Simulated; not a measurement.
# BSiNH (quartet): correlated methods under varied settings

Aim: run BSiNH (quartet) at one geometry under a spread of methods and options, and see what each costs and gives.

Program: an electronic-structure code, Gaussian basis. Level of theory: the settings change from run to run. These are calculated values, not measurements.

20 further runs of the same task are left out: 9 that didn't finish, 11 set aside as unsound or not needed.

## 1. What is computed

The geometry is a PBE0/def2-TZVP stationary point (not a proven minimum) of the parent state, kept for this charge and spin.

4 atoms, charge 0, spin multiplicity 4.

Atoms are counted from 1 here; the program's logs count them from 0.

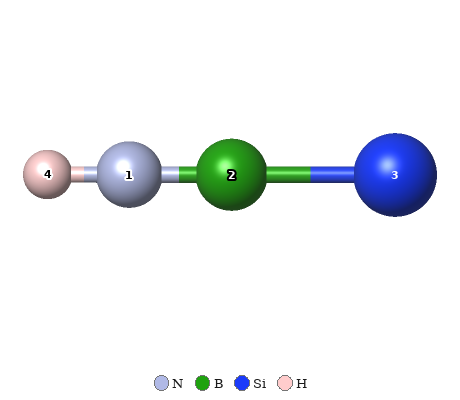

The geometry (nitrogen light blue, boron green, silicon blue, hydrogen pink); atoms are numbered from 1 in the order of the file.

## 2. HF/STO-3G

in.yaml

```yaml
crystal:
  periodic: [false, false, false]
  atoms:
    - {symbol: N, position_ang: [0.000000, 0.000000, 0.872300]}
    - {symbol: B, position_ang: [0.000000, 0.000000, -0.373400]}
    - {symbol: Si, position_ang: [0.000000, 0.000000, -2.364200]}
    - {symbol: H, position_ang: [0.000000, 0.000000, 1.865300]}
basis:
  gaussian: {orbitals: STO-3G}
magnetization: {spin_polarized: false, initial_magnetization: 3}
hamiltonian: {xc: hf}
output: {orbitals: {seedname: orbitals}}
```

Command:

```console
$ dft run in.yaml --threads 1 --pin off --events-out ev --progress --plain --max-ram 2393MiB
```

The log of the run:

```text
Functional definition: HF
  name "HF"
  cite "Fock, Z. Phys. 61, 126 (1930) doi:10.1007/BF01340294"
  parent pbe
  exchange = exact_x
  correlation = 0
236 factors; integrals over basis functions are off by at most 8.6e-5 eV
mean field evaluation 1: about -9905.6742 eV, gradient 2.4e1 eV
mean field evaluation 2: about -9905.6994 eV, gradient 2.4e1 eV
mean field evaluation 4: about -9908.8387 eV, gradient 2.6e0 eV
mean field evaluation 8: about -9909.0325 eV, gradient 1.1e-2 eV
mean field evaluation 16: about -9905.7783 eV, gradient 3.8e-1 eV
mean field -9909.02995573 eV, -364.1501342914 hartree, gradient 5.5e-5 eV, S^2 3.750000; 0 other end points of the search recorded, 0 dependent functions left out
reference -9909.02995573 eV, -364.1501342914 hartree; 15, 12 occupied and 5, 8 virtual orbitals, 236 factors
Total energy: -9909.02995573 eV, -364.1501342914 hartree
```

Run time: 0.82 s. Hardware: 1 thread of Intel Xeon at 2.50GHz, shared host.

## 3. MP2 on UHF/cc-pVDZ

in.yaml: that of step 2 with these lines changed.

```diff
@@ -8,5 +8,5 @@
 basis:
-  gaussian: {orbitals: STO-3G}
-magnetization: {spin_polarized: false, initial_magnetization: 3}
-hamiltonian: {xc: hf}
-output: {orbitals: {seedname: orbitals}}
+  gaussian: {orbitals: cc-pVDZ}
+magnetization: {spin_polarized: true, initial_magnetization: 3}
+correlation: {method: mp2, electrons: outside_noble_gas}
+output: {forces: true}
```

Launched as before.

The log of the run:

```text
Functional definition: HF
  name "HF"
  cite "Fock, Z. Phys. 61, 126 (1930) doi:10.1007/BF01340294"
  parent pbe
  exchange = exact_x
  correlation = 0
498 factors; integrals over basis functions are off by at most 1.2e-3 eV
mean field evaluation 1: about -10024.0026 eV, gradient 2.7e1 eV
mean field evaluation 2: about -10024.0853 eV, gradient 2.7e1 eV
mean field evaluation 4: about -10028.6911 eV, gradient 3.6e0 eV
mean field evaluation 8: about -10029.0683 eV, gradient 5.8e-1 eV
mean field evaluation 16: about -10029.0832 eV, gradient 6.1e-6 eV
mean field evaluation 32: about -10027.0938 eV, gradient 3.7e0 eV
mean field evaluation 64: about -10027.3534 eV, gradient 3.3e-1 eV
mean field -10029.08319918 eV, -368.5620096132 hartree, gradient 6.1e-6 eV, S^2 3.756233; 6 other end points of the search recorded, 0 dependent functions left out
7 core orbitals not correlated: weight in the atoms' cores, before any rotation towards them, 1.000 or more for the frozen orbitals, at most 0.000 for the correlated occupied ones
reference -10029.08319918 eV, -368.5620096132 hartree; 8, 5 occupied and 36, 39 virtual orbitals, 498 factors
second order -7.72999197 eV of doubles, -0.00000000 eV of singles
the calculation of the forces begins
Total energy: -10036.81319115 eV, -368.8460815786 hartree
Atom 0 at     0.000000     0.000000     0.872300 Å, force    -0.000000    -0.000000     0.396105 eV/Å
Atom 1 at     0.000000     0.000000    -0.373400 Å, force     0.000000     0.000000    -1.405549 eV/Å
Atom 2 at     0.000000     0.000000    -2.364200 Å, force    -0.000000    -0.000000     0.563150 eV/Å
Atom 3 at     0.000000     0.000000     1.865300 Å, force     0.000000     0.000000     0.446294 eV/Å
Dipole moment:    -0.000000     0.000000     0.062042 e Å
```

Run time: 7.5 s. Hardware: 1 thread of Intel Xeon at 2.50GHz, shared host.

From the report: ⟨S²⟩ of the determinant 3.756 (pure quartet: 3.75).

## 4. CCSD on ROHF/cc-pVDZ

in.yaml: that of step 3 with these lines changed.

```diff
@@ -9,4 +9,5 @@
   gaussian: {orbitals: cc-pVDZ}
-magnetization: {spin_polarized: true, initial_magnetization: 3}
-correlation: {method: mp2, electrons: outside_noble_gas}
-output: {forces: true}
+magnetization: {spin_polarized: false, initial_magnetization: 3}
+correlation: {method: ccsd, electrons: all}
+accuracy: high
+scf: {omitted_lower_state_checks: [cluster_reference]}
```

Launched as before.

The log of the run:

```text
Functional definition: HF
  name "HF"
  cite "Fock, Z. Phys. 61, 126 (1930) doi:10.1007/BF01340294"
  parent pbe
  exchange = exact_x
  correlation = 0
these checks for a lower state are left out or cut short: cluster_reference
996 factors; integrals over basis functions are off by at most 3.5e-9 eV
mean field evaluation 1: about -10023.9439 eV, gradient 3.6e1 eV
mean field evaluation 2: about -10024.0065 eV, gradient 3.6e1 eV
mean field evaluation 4: about -10027.7648 eV, gradient 1.5e1 eV
mean field evaluation 8: about -10029.0299 eV, gradient 1.2e0 eV
mean field evaluation 16: about -10029.0556 eV, gradient 3.7e-5 eV
mean field evaluation 32: about -10027.1271 eV, gradient 1.6e-8 eV
mean field -10029.05555644 eV, -368.5609937612 hartree, gradient 3.5e-8 eV, S^2 3.750000; 2 other end points of the search recorded, 0 dependent functions left out
reference -10029.05555644 eV, -368.5609937612 hartree; 15, 12 occupied and 36, 39 virtual orbitals, 996 factors
second order -8.02302939 eV of doubles, -0.01699467 eV of singles
cycle   1  -8.21856694 eV  change   -1.8e-1 eV  update   9.8e-2
cycle   2  -8.50915464 eV  change   -2.9e-1 eV  update   3.8e-2
cycle   3  -8.62970951 eV  change   -1.2e-1 eV  update   2.5e-2
cycle   4  -8.63632911 eV  change   -6.6e-3 eV  update   1.1e-2
cycle   5  -8.64219138 eV  change   -5.9e-3 eV  update   5.1e-3
cycle   6  -8.64327064 eV  change   -1.1e-3 eV  update   1.8e-3
cycle   7  -8.64301702 eV  change    2.5e-4 eV  update   6.7e-4
cycle   8  -8.64315107 eV  change   -1.3e-4 eV  update   1.8e-4
cycle   9  -8.64316077 eV  change   -9.7e-6 eV  update   4.8e-5
cycle  10  -8.64313912 eV  change    2.2e-5 eV  update   1.9e-5
cycle  11  -8.64314777 eV  change   -8.7e-6 eV  update   9.3e-6
cycle  12  -8.64314969 eV  change   -1.9e-6 eV  update   3.3e-6
cycle  13  -8.64315157 eV  change   -1.9e-6 eV  update   1.6e-6
cycle  14  -8.64315221 eV  change   -6.4e-7 eV  update   5.6e-7
cycle  15  -8.64315207 eV  change    1.5e-7 eV  update   3.0e-7
cycle  16  -8.64315207 eV  change   -8.7e-9 eV  update   1.3e-7
cycle  17  -8.64315205 eV  change    2.7e-8 eV  update   7.0e-8
cycle  18  -8.64315208 eV  change   -3.5e-8 eV  update   3.6e-8
cycle  19  -8.64315138 eV  change    7.0e-7 eV  update   1.4e-7
cycle  20  -8.64315144 eV  change   -6.4e-8 eV  update   5.4e-8
cycle  21  -8.64315141 eV  change    3.6e-8 eV  update   2.2e-8
cycle  22  -8.64315141 eV  change   -3.9e-9 eV  update   1.0e-8
cycle  23  -8.64315143 eV  change   -1.4e-8 eV  update   4.9e-9
cycle  24  -8.64315143 eV  change   -4.4e-9 eV  update   2.3e-9
cycle  25  -8.64315143 eV  change   -1.4e-9 eV  update   1.0e-9
Total energy: -10037.69870787 eV, -368.8786237177 hartree
Checks for a lower state left out: cluster_reference
```

Wall time 18 s (1 thread of Intel Xeon at 2.50GHz, shared host); peak memory 0.27 GiB.

From the report: correlation -8.6432 eV; T1 0.021; largest double amplitude 0.06.

## 5. NEVPT4(SD)(7,7)/6-31G

in.yaml

```yaml
crystal:
  periodic: [false, false, false]
  atoms:
    - {symbol: N, position_ang: [0.000000, 0.000000, 0.872300]}
    - {symbol: B, position_ang: [0.000000, 0.000000, -0.373400]}
    - {symbol: Si, position_ang: [0.000000, 0.000000, -2.364200]}
    - {symbol: H, position_ang: [0.000000, 0.000000, 1.865300]}
basis:
  gaussian: {orbitals: 6-31G, fitting: {mean_field: def2-universal-jkfit}, point_charges: [{charge: 0.50, position_ang: [3.632, -0.473, -0.800]}]}
magnetization: {spin_polarized: false, initial_magnetization: 3}
correlation: {method: fic_nevpt4_sd, electrons: outside_noble_gas, active_space: {window: {electrons: 7, orbitals: 7}, states: [{multiplicity: 4, weights: [0.5, 0.5, 1]}, {multiplicity: 6, weights: [1]}]}}
```

Same command.

The log of the run:

```text
Functional definition: HF
  name "HF"
  cite "Fock, Z. Phys. 61, 126 (1930) doi:10.1007/BF01340294"
  parent pbe
  exchange = exact_x
  correlation = 0
298 factors; integrals over basis functions are off by at most 1.7e-2 eV
mean field evaluation 1: about -10023.0583 eV, gradient 3.4e1 eV
mean field evaluation 2: about -10014.8039 eV, gradient 5.3e1 eV
mean field evaluation 4: about -10027.4252 eV, gradient 5.1e0 eV
mean field evaluation 8: about -10027.5847 eV, gradient 7.4e-4 eV
mean field evaluation 16: about -10025.3929 eV, gradient 2.7e-6 eV
mean field -10027.58469622 eV, -368.5069406450 hartree, gradient 1.7e-6 eV, S^2 3.750000; 5 other end points of the search recorded, 0 dependent functions left out
reference -10027.58469622 eV, -368.5069406450 hartree; 15, 12 occupied and 18, 21 virtual orbitals, 298 factors
state -10028.71952697 eV, -368.5486449060 hartree
state -10025.85594387 eV, -368.4434101679 hartree
state -10025.81946161 eV, -368.4420694698 hartree
state -10028.71952697 eV, -368.5486449060 hartree; corrected -10033.14079492 eV, -368.7111235064 hartree
state -10025.85594387 eV, -368.4434101679 hartree; corrected -10030.29590023 eV, -368.6065755546 hartree
state -10025.81946161 eV, -368.4420694698 hartree; corrected -10030.23831572 eV, -368.6044593631 hartree
state -10022.39710649 eV, -368.3163002388 hartree
state -10022.39710649 eV, -368.3163002388 hartree; corrected -10026.68637663 eV, -368.4739280090 hartree
Total energy: -10029.54767998 eV, -368.5790789675 hartree
```

Wall time 13 s (1 thread of Intel Xeon at 2.50GHz, shared host).

From the report: 441 determinants; active occupations (of the averaged states) 1.68, 1.49, 1.44, 0.97, 0.97, 0.26, 0.19.

## 6. BCCD on ROHF/6-31G*

in.yaml

```yaml
crystal:
  periodic: [false, false, false]
  atoms:
    - {symbol: N, position_ang: [0.000000, 0.000000, 0.872300]}
    - {symbol: B, position_ang: [0.000000, 0.000000, -0.373400]}
    - {symbol: Si, position_ang: [0.000000, 0.000000, -2.364200]}
    - {symbol: H, position_ang: [0.000000, 0.000000, 1.865300]}
basis:
  gaussian: {orbitals: "6-31G*"}
magnetization: {spin_polarized: false, initial_magnetization: 3}
correlation: {method: bccd, electrons: outside_noble_gas}
accuracy: high
output: {forces: true}
```

Same command.

The log of the run:

```text
Functional definition: HF
  name "HF"
  cite "Fock, Z. Phys. 61, 126 (1930) doi:10.1007/BF01340294"
  parent pbe
  exchange = exact_x
  correlation = 0
940 factors; integrals over basis functions are off by at most 3.6e-9 eV
mean field evaluation 1: about -10023.7338 eV, gradient 3.5e1 eV
mean field evaluation 2: about -10023.7679 eV, gradient 3.5e1 eV
mean field evaluation 4: about -10027.0849 eV, gradient 1.6e1 eV
mean field evaluation 8: about -10028.3461 eV, gradient 4.4e-1 eV
mean field evaluation 16: about -10028.3557 eV, gradient 2.3e-8 eV
mean field evaluation 32: about -10026.4307 eV, gradient 1.8e-1 eV
mean field evaluation 64: about -10026.4389 eV, gradient 5.8e-3 eV
mean field evaluation 96: about -10021.5731 eV, gradient 7.0e-3 eV
mean field evaluation 128: about -10026.4389 eV, gradient 7.6e-3 eV
mean field evaluation 160: about -10023.6146 eV, gradient 4.2e-3 eV
mean field evaluation 192: about -10023.0500 eV, gradient 2.3e-4 eV
mean field evaluation 224: about -10022.8004 eV, gradient 7.7e0 eV
mean field evaluation 256: about -10022.3906 eV, gradient 2.9e-2 eV
mean field evaluation 288: about -10021.8834 eV, gradient 2.1e-2 eV
mean field evaluation 320: about -10026.3972 eV, gradient 2.8e-1 eV
mean field -10028.35572076 eV, -368.5352752743 hartree, gradient 2.2e-8 eV, S^2 3.750000; 4 other end points of the search recorded, 0 dependent functions left out
mean field evaluation 352: about -10026.6646 eV, gradient 7.3e-1 eV
determinant -10028.35572076 eV, -368.5352752743 hartree, with singles and doubles -10036.48201369 eV, -368.8339110313 hartree
determinant -10026.43888956 eV, -368.4648330268 hartree, with singles and doubles -10034.19289477 eV, -368.7497874626 hartree
7 core orbitals not correlated: weight in the atoms' cores, before any rotation towards them, 1.000 or more for the frozen orbitals, at most 0.000 for the correlated occupied ones
reference -10028.35572076 eV, -368.5352752743 hartree; 8, 5 occupied and 36, 39 virtual orbitals, 940 factors
second order -7.52928968 eV of doubles, -0.01703035 eV of singles
cycle   1  -8.09260192 eV  change    3.4e-2 eV  update   1.8e-2
cycle   2  -8.09681494 eV  change   -4.2e-3 eV  update   6.6e-3
cycle   3  -8.09820369 eV  change   -1.4e-3 eV  update   3.3e-3
cycle   4  -8.09533737 eV  change    2.9e-3 eV  update   1.5e-3
cycle   5  -8.09657794 eV  change   -1.2e-3 eV  update   7.7e-4
cycle   6  -8.09669525 eV  change   -1.2e-4 eV  update   3.0e-4
cycle   7  -8.09667651 eV  change    1.9e-5 eV  update   9.2e-5
cycle   8  -8.09672521 eV  change   -4.9e-5 eV  update   3.4e-5
cycle   9  -8.09673657 eV  change   -1.1e-5 eV  update   1.2e-5
cycle  10  -8.09673842 eV  change   -1.9e-6 eV  update   5.5e-6
cycle  11  -8.09673950 eV  change   -1.1e-6 eV  update   2.6e-6
cycle  12  -8.09673737 eV  change    2.1e-6 eV  update   1.2e-6
cycle  13  -8.09673718 eV  change    2.0e-7 eV  update   6.4e-7
cycle  14  -8.09673688 eV  change    3.0e-7 eV  update   3.1e-7
cycle  15  -8.09673692 eV  change   -4.7e-8 eV  update   1.3e-7
cycle  16  -8.09673689 eV  change    3.0e-8 eV  update   5.2e-8
cycle  17  -8.09673695 eV  change   -6.0e-8 eV  update   3.0e-8
cycle  18  -8.09673664 eV  change    3.2e-7 eV  update   1.1e-7
cycle  19  -8.09673672 eV  change   -8.0e-8 eV  update   4.5e-8
cycle  20  -8.09673668 eV  change    4.1e-8 eV  update   2.2e-8
cycle  21  -8.09673668 eV  change    1.8e-9 eV  update   1.2e-8
cycle  22  -8.09673667 eV  change    1.7e-9 eV  update   5.5e-9
cycle  23  -8.09673667 eV  change   3.5e-10 eV  update   2.2e-9
cycle  24  -8.09673667 eV  change   -1.0e-9 eV  update  7.9e-10
cycle  25  -8.09673667 eV  change  -6.3e-10 eV  update  3.4e-10
the calculation of the forces begins
Total energy: -10036.45245743 eV, -368.8328248589 hartree
Atom 0 at     0.000000     0.000000     0.872300 Å, force    -0.000000     0.000000    -0.373881 eV/Å
Atom 1 at     0.000000     0.000000    -0.373400 Å, force     0.000000    -0.000000    -0.600335 eV/Å
Atom 2 at     0.000000     0.000000    -2.364200 Å, force    -0.000000     0.000000     0.721183 eV/Å
Atom 3 at     0.000000     0.000000     1.865300 Å, force    -0.000000     0.000000     0.253033 eV/Å
Dipole moment:     0.000000     0.000000     0.040970 e Å
```

It took 51 s on 1 thread of Intel Xeon at 2.50GHz, shared host; peak memory 0.36 GiB.

From the report: correlation -8.0967 eV; largest double amplitude 0.06.

## 7. All runs side by side

Where basis and cores are those of an earlier UCCSDT(Q)/cc-pVDZ run (-10037.8610 eV), and the state is the same kind, the miss against it is given.

```
                                                                level         correlated  functions  energy (eV)  from UCCSDT(Q) (meV)    time
                                                            HF/STO-3G                            20   -9909.0300                        0.82 s
                                                   MP2 on UHF/cc-pVDZ  outside noble gas         51  -10036.8132                1047.8   7.5 s
                                                 CCSD on ROHF/cc-pVDZ                all         51  -10037.6987                          18 s
NEVPT4(SD)(7,7)/6-31G (mean of several states, beside a point charge)  outside noble gas         33  -10029.5477                          13 s
                                                  BCCD on ROHF/6-31G*  outside noble gas         51  -10036.4525                          51 s
```

## 8. Results

```
quantity                      value
    runs                          5
quickest          HF/STO-3G, 0.82 s
 slowest  BCCD on ROHF/6-31G*, 51 s
```

Total energies in different bases, with other cores or another treatment of relativity can't be set against each other. BCCD on ROHF/6-31G* took 62 times as long as HF/STO-3G; the jobs differ in more than the method.
